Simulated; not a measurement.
## Run report: AuTe₂, single-point calculation

The run: single-point calculation of AuTe₂ (C2/m, 3 atoms in the cell). Method and program: DFT PBE, spin-orbit coupling, plane waves, PAW.

The structure derives from an entry of the Crystallography Open Database. It belongs to a series of runs on one base structure; here: spin-orbit coupling: bands, spin texture, Fermi surface.

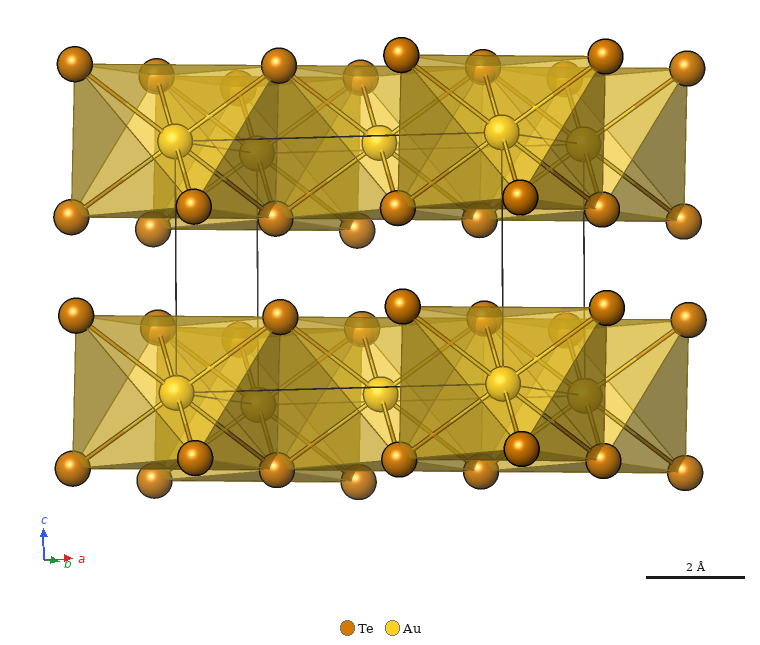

**Figure 1.** The input geometry (polyhedral view of the cell 2 times as large as that of the calculation, set on its symmetry axes, seen at an oblique angle; polyhedra are completed across the faces of the cell). An atom can appear more than once, as a periodic image.

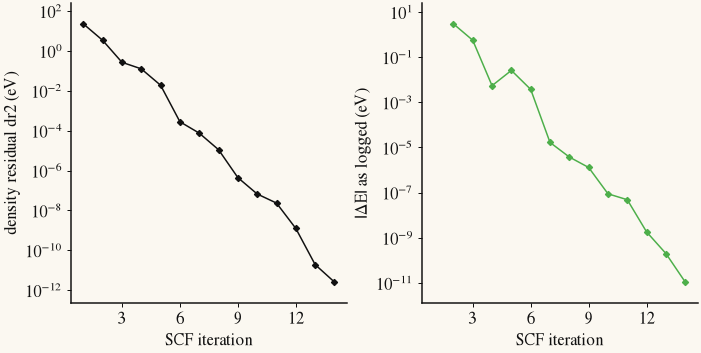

**Figure 2.** Convergence of the self-consistent field: density residual dr2 and size of the energy change against the SCF iteration. The residual falls at every step.

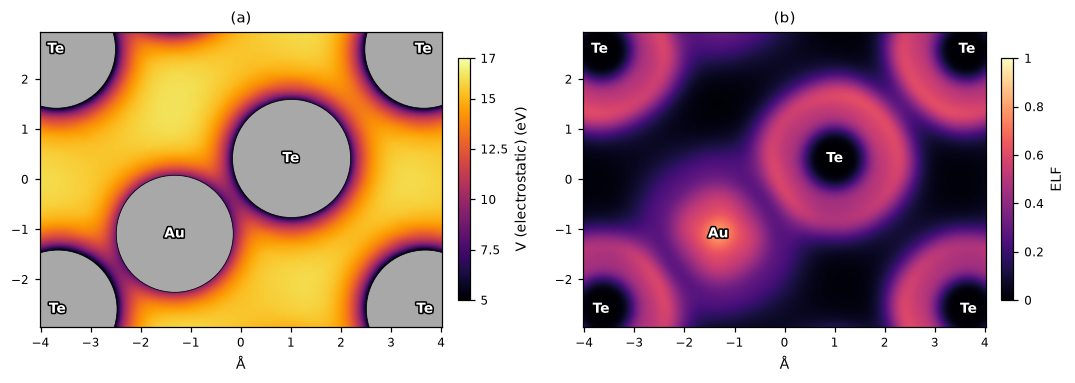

**Figure 3.** (a) electrostatic potential (local pseudopotential plus Hartree) felt by an electron; (b) ELF on the (010) plane of the conventional cell. Grey discs, where drawn, cover atomic cores. The section cuts through Te and Au sites. Te–Au (2.77 Å): the ELF peaks at about 0.60 in the valence shell of Te, 1.2 Å from its nucleus, and drops to about 0.30 between the two atoms. The strong features right at Au lie inside the PAW spheres (semicore, d or f shells) and say nothing about bonding. Outside the cores the potential energy rises away from the atoms and is highest about 2.4 Å from the nearest atoms; outside the discs it spans about 11 eV, and its zero is arbitrary. The fields are those of the smooth PAW valence density.

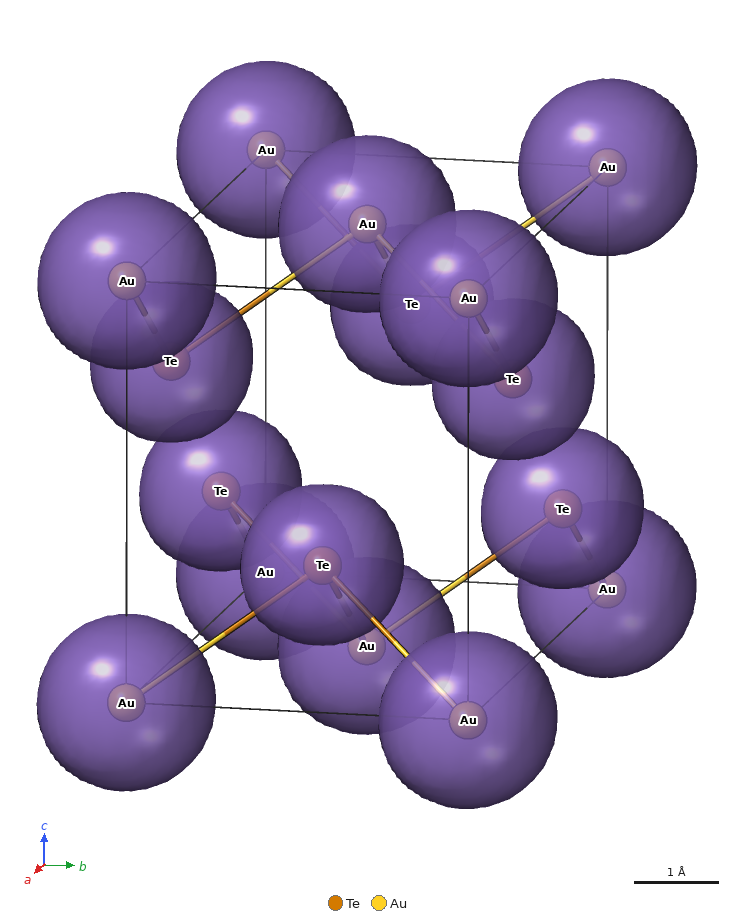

**Figure 4.** Isosurface of the valence electron density at 0.6 e/Å³ (purple), seen slightly off an axis. Sticks mark near contacts. The outline is the cell set on symmetry axes. At this value the density breaks into separate islands; it holds about 75 % of the electrons treated as valence (semicore included). It is pinched off along the Te–Au (2.77 Å) and Te–Au (2.91 Å) contacts. On the grid the lowest density along these lines, outside the cores, is 0.41 e/Å³ (Te–Au, 2.77 Å) and 0.32 e/Å³ (Te–Au, 2.91 Å).

These pictures come from the run below.

## Input
```yaml
crystal:
  lattice:
    - [3.6676492361, -2.1089374551, -0.0096998676]
    - [3.6676492361, 2.1089374551, -0.0096998676]
    - [-0.0172908909, 0.0, 5.1907006395]
  atoms:
    - { symbol: Te, position: [0.6809193301, 0.6809193301, 0.7102372493] }
    - { symbol: Te, position: [0.3190806699, 0.3190806699, 0.2897627507] }
    - { symbol: Au, position: [0.0, 0.0, 0.0] }
basis:
  ecutwfc: 420
  ecutrho_ratio: 4
kpoints:
  mp_grid: { grid: [8, 8, 6] }
  band_path:
    path:
      - [[0.0, 0.0, 0.0], [-0.33266169, 0.33266169, 0.0]]
      - [[-0.66733831, -0.33266169, 0.0], [-0.5, -0.5, 0.0], [0.0, 0.0, 0.0], [-0.5, -0.5, 0.5], [-0.66803636, -0.33196364, 0.5]]
      - [[-0.33196364, 0.33196364, 0.5], [0.0, 0.0, 0.5], [0.0, 0.0, 0.0]]
      - [[-0.5, 0.0, 0.5], [0.0, 0.0, 0.0], [-0.5, 0.0, 0.0]]
    npoints: 10
hamiltonian:
  xc: pbe
scf:
  occupations: { method: gaussian, width: 0.05 }
output:
  forces: true
  stress: true
  eigenvalues: true
  populations: true
  eigenstates:
    nscf_kmesh: { grid: [12, 12, 8] }
    de_dk: true
    e_range: [-2.5, 2.5]
  write_density: true
  write_potential: true
  elf: true
  volumetric_format: npy
magnetization:
  noncollinear: true
  spin_orbit: true
```

Launched with:
```bash
dft run input.yaml --threads 4 --pin off --max-ram 9216MiB --backend cpu --events-out ev --progress --plain --runs-dir out
```

## What the program printed
```
Engine: dft, x86_64-unknown-linux-gnu
Pseudopotentials: kind: paw_fr
Pseudopotential: Te, paw_fr, valence charge 16, recommended cutoff 420 eV (normal), Te.paw#standard-fr
Pseudopotential: Au, paw_fr, valence charge 19, recommended cutoff 420 eV (normal), Au.paw#standard-fr
Functional definition: PBE
  parameter kappa = 0.804
  parameter beta = 0.06672455060314922
  exchange = pbe_x(kappa = kappa, mu = beta*pi^2/3)
  correlation = pbe_c(beta = beta)
non-collinear run that drives no moment, with spin-orbit: no starting moment large enough to seed its density (crystal.atoms[].spin), no starting occupations that ask for one, no magnetisation constraint and no magnetic field, so the semilocal B_xc is pinned to zero
Crystal: 3 atoms, lattice volume = 80.298 Å³
Basis set: ecut = 420 eV, 1561 PW (Γ), exchange–correlation on 60×60×72 points (8 copies of the dense FFT grid, shifted against one another)
Bands: 62, of which v1, the nominal top of the filled ones, is band 51 counted from 1 (50 counted from 0)
Symmetry: 4 space group operations + 4 with time reversal
Magnetic group: BNS 12.59 (UNI 66), of the structure as read, at distance tolerance 4.3e-5 Å
k-points: 114 of 384
Projection manifold: j_resolved (fully-relativistic pseudo-atomic orbitals)
Non-local potential: Te, projectors of the file, l = 0: 2, l = 1: 4, l = 2: 4, l = 3: 4
Non-local potential: Au, projectors of the file, l = 0: 3, l = 1: 4, l = 2: 4, l = 3: 2
PAW form: soft (Blöchl's): semilocal exchange-correlation on the pseudo side does not see the compensation charge
PAW one-centre angular grid: Te, 590 points (default); XC on 64 Gauss nodes
PAW one-centre angular grid: Au, 590 points (default); XC on 64 Gauss nodes
Initial density: superposition of atomic densities (chi_scale 0.1, normalization cell, long waves kept (reshape's long-wave potential 0.01 eV rms))
Initial wavefunctions: pseudopotential atomic-orbital guess
Functional: x = pbe(κ = 0.804, μ = 0.2195149727645171), c = pbe(β = 0.06672455060314922)
SCF iter   1: F=—  HF=-27155.968060 eV  |F-HF|=—  |Δ(HF+E_count)|=         —  Δρ=1.20e-1  dr2=2.28e1  dr2_m=0.00e0 (ungated)  ethr=3.10e-3  |M|=0.00e0 ∫|m|=0.00e0 μB  |m|>n=0.0e0 m-floor=0.0e0 τ_xc=0.0e0  β_m=0.30  ⟨swp⟩=8.6  Hψ=17641  notcnv=0  defer=48
preconditioner: auto → Kerker (q_TF=auto, 2.530 Å⁻¹)  [metal: Δε(μ)=0.040 eV  Ē_g=8.526 eV  σ=0.050 eV  W_gap=0.42  n_scr=22 (ndim 8)  ℏωp=19.9 eV  f_vac=0.005  D(μ)=2.02/eV (n_scr^D=20)]
spin=Noncollinear: Kerker preconditioning applied to the charge; magnetization (m_x, m_y, m_z) channels mix plain (no charge-response kernel on spin).
SCF iter   2: F=—  HF=-27152.975248 eV  |F-HF|=—  |Δ(HF+E_count)|=    2.99e0  Δρ=4.37e-2  dr2=3.41e0  dr2_m=0.00e0 (ungated)  ethr=3.10e-3  |M|=0.00e0 ∫|m|=0.00e0 μB  |m|>n=0.0e0 m-floor=0.0e0 τ_xc=0.0e0  β_m=0.38  ⟨swp⟩=3.0  Hψ=7503  notcnv=0  defer=614
SCF iter   3: F=—  HF=-27152.413541 eV  |F-HF|=—  |Δ(HF+E_count)|=   5.62e-1  Δρ=1.33e-2  dr2=2.69e-1  dr2_m=0.00e0 (ungated)  ethr=3.10e-3  |M|=0.00e0 ∫|m|=0.00e0 μB  |m|>n=0.0e0 m-floor=0.0e0 τ_xc=0.0e0  β_m=0.69  ⟨swp⟩=2.8  Hψ=5312  notcnv=0  defer=634
SCF iter   4: F=—  HF=-27152.408081 eV  |F-HF|=—  |Δ(HF+E_count)|=   5.46e-3  Δρ=9.42e-3  dr2=1.26e-1  dr2_m=0.00e0 (ungated)  ethr=5.28e-4  |M|=0.00e0 ∫|m|=0.00e0 μB  |m|>n=0.0e0 m-floor=0.0e0 τ_xc=0.0e0  β_m=0.80  ⟨swp⟩=3.0  Hψ=6852  notcnv=0  defer=654
SCF iter   5: F=—  HF=-27152.382171 eV  |F-HF|=—  |Δ(HF+E_count)|=   2.59e-2  Δρ=3.71e-3  dr2=1.90e-2  dr2_m=0.00e0 (ungated)  ethr=2.48e-4  |M|=0.00e0 ∫|m|=0.00e0 μB  |m|>n=0.0e0 m-floor=0.0e0 τ_xc=0.0e0  β_m=0.90  ⟨swp⟩=2.2  Hψ=4373  notcnv=0  defer=650
SCF iter   6: F=—  HF=-27152.378428 eV  |F-HF|=—  |Δ(HF+E_count)|=   3.74e-3  Δρ=4.20e-4  dr2=2.80e-4  dr2_m=0.00e0 (ungated)  ethr=3.72e-5  |M|=0.00e0 ∫|m|=0.00e0 μB  |m|>n=0.0e0 m-floor=0.0e0 τ_xc=0.0e0  β_m=0.92  ⟨swp⟩=2.0  Hψ=4360  notcnv=0  defer=650
SCF iter   7: F=—  HF=-27152.378412 eV  |F-HF|=—  |Δ(HF+E_count)|=   1.67e-5  Δρ=2.00e-4  dr2=7.52e-5  dr2_m=0.00e0 (ungated)  ethr=5.49e-7  |M|=0.00e0 ∫|m|=0.00e0 μB  |m|>n=0.0e0 m-floor=0.0e0 τ_xc=0.0e0  β_m=0.93  ⟨swp⟩=2.0  Hψ=5333  notcnv=0  defer=650
SCF iter   8: F=—  HF=-27152.378408 eV  |F-HF|=—  |Δ(HF+E_count)|=   3.77e-6  Δρ=7.51e-5  dr2=1.11e-5  dr2_m=0.00e0 (ungated)  ethr=1.48e-7  |M|=0.00e0 ∫|m|=0.00e0 μB  |m|>n=0.0e0 m-floor=0.0e0 τ_xc=0.0e0  β_m=0.97  ⟨swp⟩=2.1  Hψ=3877  notcnv=0  defer=650
SCF iter   9: F=—  HF=-27152.378409 eV  |F-HF|=—  |Δ(HF+E_count)|=   1.30e-6  Δρ=1.96e-5  dr2=4.41e-7  dr2_m=0.00e0 (ungated)  ethr=2.17e-8  |M|=0.00e0 ∫|m|=0.00e0 μB  |m|>n=0.0e0 m-floor=0.0e0 τ_xc=0.0e0  β_m=0.98  ⟨swp⟩=2.0  Hψ=4348  notcnv=0  defer=650
SCF iter  10: F=—  HF=-27152.378409 eV  |F-HF|=—  |Δ(HF+E_count)|=   8.87e-8  Δρ=7.06e-6  dr2=6.66e-8  dr2_m=0.00e0 (ungated)  ethr=8.66e-10  |M|=0.00e0 ∫|m|=0.00e0 μB  |m|>n=0.0e0 m-floor=0.0e0 τ_xc=0.0e0  β_m=0.99  ⟨swp⟩=2.2  Hψ=4784  notcnv=0  defer=650
SCF iter  11: F=—  HF=-27152.378409 eV  |F-HF|=—  |Δ(HF+E_count)|=   4.84e-8  Δρ=4.53e-6  dr2=2.33e-8  dr2_m=0.00e0 (ungated)  ethr=1.31e-10  |M|=0.00e0 ∫|m|=0.00e0 μB  |m|>n=0.0e0 m-floor=0.0e0 τ_xc=0.0e0  β_m=1.00  ⟨swp⟩=3.0  Hψ=6258  notcnv=0  defer=650
SCF iter  12: F=—  HF=-27152.378409 eV  |F-HF|=—  |Δ(HF+E_count)|=   1.81e-9  Δρ=1.12e-6  dr2=1.24e-9  dr2_m=0.00e0 (ungated)  ethr=4.57e-11  |M|=0.00e0 ∫|m|=0.00e0 μB  |m|>n=0.0e0 m-floor=0.0e0 τ_xc=0.0e0  β_m=1.00  ⟨swp⟩=2.0  Hψ=4349  notcnv=0  defer=650
SCF iter  13: F=—  HF=-27152.378409 eV  |F-HF|=—  |Δ(HF+E_count)|=  2.00e-10  Δρ=1.46e-7  dr2=1.91e-11  dr2_m=0.00e0 (ungated)  ethr=2.42e-12  |M|=0.00e0 ∫|m|=0.00e0 μB  |m|>n=0.0e0 m-floor=0.0e0 τ_xc=0.0e0  β_m=1.00  ⟨swp⟩=2.0  Hψ=4571  notcnv=0  defer=650
SCF iter  14: F=-27152.378409 eV  HF=-27152.378409 eV  |F-HF|=3.64e-12  |Δ(HF+E_count)|=  1.09e-11  Δρ=5.79e-8  dr2=2.54e-12  dr2_m=0.00e0 (ungated)  ethr=1.00e-12  |M|=0.00e0 ∫|m|=0.00e0 μB  |m|>n=0.0e0 m-floor=0.0e0 τ_xc=0.0e0  ⟨swp⟩=14.2  Hψ=19704  notcnv=0
SCF 1 converged in 14 iterations: F = -27152.378409 eV  dr2 = 2.54e-12
  greatest PAW one-centre occupation: 1.000 electrons in one spin orbital (limit 2), on the Au atom at site 2 (counted from 0), in its partial waves of l = 0
NSCF: frozen V_eff on 94 k-points
NSCF: frozen V_eff on 320 k-points
SCF converged after 14 iterations
Magnetization: |M| = 0.0000 μB,  M = (+0.0000, +0.0000, +0.0000) μB
Absolute magnetization: 0.0000 μB (∫|m|)
  site 0: m = (+0.0000, +0.0000, +0.0000) μB, |m| = 0.0000 μB  (R = 1.14 Å)
  site 1: m = (+0.0000, +0.0000, +0.0000) μB, |m| = 0.0000 μB  (R = 1.14 Å)
  site 2: m = (+0.0000, +0.0000, +0.0000) μB, |m| = 0.0000 μB  (R = 1.14 Å)
Free energy (F): -27152.378409 eV
Harris-Foulkes:  -27152.378409 eV  (|F-HF|=3.64e-12)
Internal energy: -27152.376814 eV  (E = F + TS)
E sigma→0 (E₀):  -27152.377612 eV
Entropy (-TS):   -0.001595 eV (-0.532 meV/atom)
Fermi energy:    12.125510 eV
--- Per-component energies (eV) ---
  E_band       = -810.300511
  E_kinetic    = 965.009402
  E_local      = -4686.952233  (includes V_loc(G=0)·N_el)
  E_nonlocal   = -560.360933
  E_hartree    = 2535.335026
  E_xc         = -477.138927
  E_vxc        = -484.068731  (∫ρ·V_xc dr)
  E_paw        = -19064.428105  (= ΣΔE_a)
  E_vpaw       = -1114.599048  (= ΣTr[D̂ρ^β])
  E_aug_tail   = 0.000981  (compensation charges beyond the density's cutoff)
  E_ewald      = -5863.842026
  E_smearing   = -0.001595  (= −TS)
  E_closure    = 0.000000  (closes the sum)
  Σ components = -27152.378409   (vs F -27152.378409, Δ=0.00e0)
--- Forces (eV/Å), atoms counted from 1 ---
  atom   1  Te    -0.03425160    -0.00000000     0.05219029
  atom   2  Te     0.03425160     0.00000000    -0.05219029
  atom   3  Au     0.00000000     0.00000000     0.00000000
  max |Σ_I F_I| component: 1.39e-17 eV/Å
--- Stress (GPa, compression-positive) ---
       -0.102115      -0.000000      -0.092299
       -0.000000       0.375418       0.000000
       -0.092299       0.000000       0.285114
  P = ⅓ Tr σ = 0.1861 GPa (1.861 kbar)
--- Band table (eV; the first three rows and the last of 114) ---
  k-point 0: bands = ["-93.6632", "-93.6632", "-57.4077", "-57.4077", "-40.9121", "-40.9121", "-40.8330", "-40.8330", "-26.0604", "-26.0604", "-26.0493", "-26.0493", "-26.0361", "-26.0361", "-26.0302", "-26.0302", "-24.6017", "-24.6017", "-24.5899", "-24.5899", "-24.5830", "-24.5830", "-24.5711", "-24.5711", "-24.5653", "-24.5653", "-24.5603", "-24.5603", "-1.1955", "-1.1955", "2.0372", "2.0372", "5.7577", "5.7577", "6.1114", "6.1114", "6.5132", "6.5132", "7.5962", "7.5962", "7.9527", "7.9527", "8.7696", "8.7696", "10.9566", "10.9566", "11.4052", "11.4052", "12.0942", "12.0942", "12.1660", "12.1660", "13.1840", "13.1840", "14.7960", "14.7960", "15.3104", "15.3104", "17.4112", "17.4112", "18.4526", "18.4526"]
  k-point 1: bands = ["-93.6632", "-93.6632", "-57.4077", "-57.4077", "-40.9121", "-40.9121", "-40.8330", "-40.8330", "-26.0600", "-26.0600", "-26.0497", "-26.0497", "-26.0358", "-26.0358", "-26.0305", "-26.0305", "-24.6012", "-24.6012", "-24.5903", "-24.5903", "-24.5825", "-24.5825", "-24.5717", "-24.5717", "-24.5650", "-24.5650", "-24.5604", "-24.5604", "-1.0670", "-1.0670", "1.6381", "1.6381", "6.0165", "6.0165", "6.2089", "6.2089", "6.6109", "6.6109", "7.6575", "7.6575", "7.9486", "7.9486", "8.8194", "8.8194", "10.6509", "10.6509", "11.2661", "11.2661", "12.1160", "12.1160", "12.5564", "12.5564", "12.8166", "12.8166", "14.7928", "14.7928", "15.8960", "15.8960", "17.2188", "17.2188", "18.0715", "18.0715"]
  k-point 2: bands = ["-93.6632", "-93.6632", "-57.4077", "-57.4077", "-40.9121", "-40.9121", "-40.8330", "-40.8330", "-26.0592", "-26.0592", "-26.0505", "-26.0505", "-26.0351", "-26.0351", "-26.0311", "-26.0311", "-24.6003", "-24.6003", "-24.5911", "-24.5911", "-24.5814", "-24.5814", "-24.5731", "-24.5731", "-24.5645", "-24.5645", "-24.5608", "-24.5608", "-0.6995", "-0.6995", "0.8514", "0.8514", "6.0982", "6.0982", "6.4006", "6.4006", "7.0764", "7.0764", "7.8493", "7.8493", "7.9723", "7.9723", "9.0700", "9.0700", "10.2367", "10.2367", "10.9844", "10.9844", "11.3289", "11.3289", "12.8406", "12.8406", "13.2642", "13.2642", "15.3506", "15.3506", "16.4149", "16.4149", "16.9198", "16.9198", "17.4330", "17.4330"]
  k-point 113: bands = ["-93.6632", "-93.6632", "-57.4078", "-57.4078", "-40.9130", "-40.9130", "-40.8332", "-40.8332", "-26.0589", "-26.0589", "-26.0507", "-26.0507", "-26.0324", "-26.0324", "-26.0324", "-26.0324", "-24.6006", "-24.6006", "-24.5900", "-24.5900", "-24.5773", "-24.5773", "-24.5753", "-24.5753", "-24.5631", "-24.5631", "-24.5621", "-24.5621", "0.2971", "0.2971", "1.1939", "1.1939", "5.7611", "5.7611", "6.4843", "6.4843", "6.7848", "6.7848", "6.8037", "6.8037", "7.7784", "7.7784", "8.1134", "8.1134", "8.5176", "8.5176", "10.3710", "10.3710", "11.0098", "11.0098", "11.2843", "11.2843", "12.2054", "12.2054", "16.1723", "16.1723", "17.0979", "17.0979", "18.7595", "18.7595", "20.1646", "20.1646"]
--- Löwdin populations: 3 sites ---
  site symbol       q [e]
     0     Te     16.0930
     1     Te     16.0930
     2     Au     18.5538
  spilling = 0.005103 (of n_electrons = 51.000000)
--- Fermi surface from the table of eigenstates, both spin states counted (twice the sheets' area in a run without spin) ---
  How far the three rows differ hints at the mesh's error and does not bound it.
  reading                E - E_F (eV)   area (Å⁻²)  resistivity times mean free path along x, y, z (Ω·m²), under one mean free path over the surface
  by tetrahedra               -0.0410       26.314  1.3529e-15  1.1242e-15  1.0631e-15
  by the states' slopes  not read: the table lacks a row of a band that the level cuts (widen output.eigenstates.e_range, raise output.eigenstates.top_band)
  on every second point        0.0117       24.427  1.3575e-15  1.1856e-15  1.2294e-15
```

## File populations.tsv
```
# site	symbol	l	j	q
# orbitals = lowdin
# n_electrons = 51.000000
# spilling = 0.005103
0	Te	0_5S	0.5	1.936903
0	Te	1_5P	0.5	1.497100
0	Te	1_5P	1.5	2.659452
0	Te	2_4D	1.5	3.999820
0	Te	2_4D	2.5	5.999714
1	Te	0_5S	0.5	1.936903
1	Te	1_5P	0.5	1.497100
1	Te	1_5P	1.5	2.659452
1	Te	2_4D	1.5	3.999820
1	Te	2_4D	2.5	5.999714
2	Au	0_5S	0.5	1.993111
2	Au	0_6S	0.5	0.964678
2	Au	1_5P	0.5	1.999533
2	Au	1_5P	1.5	3.998483
2	Au	2_5D	1.5	3.891604
2	Au	2_5D	2.5	5.706386
```

## Key numbers

```json
{"quantity": "outcome", "value": "converged"}
{"quantity": "space group (tolerance 0.01 Å)", "value": "C2/m (12)"}
{"quantity": "electrons treated", "value": "51"}
{"quantity": "free energy", "value": "−27152.3784 eV"}
{"quantity": "Fermi energy", "value": "12.126 eV"}
{"quantity": "gap on the k-point mesh", "value": "none (metallic)"}
{"quantity": "net moment of the cell", "value": "0.00 μB"}
{"quantity": "integrated absolute moment", "value": "0.00 μB"}
{"quantity": "pressure", "value": "0.19 GPa"}
{"quantity": "largest force (length of the vector)", "value": "0.062 eV/Å"}
{"quantity": "hardware", "value": "4 threads of Intel Xeon @ 2.50GHz (Skylake/Cascade Lake), 189 GiB of memory available, shared host"}
{"quantity": "wall time", "value": "4.1 min (CPU time 16 min)"}
{"quantity": "peak memory", "value": "2 GiB"}
```
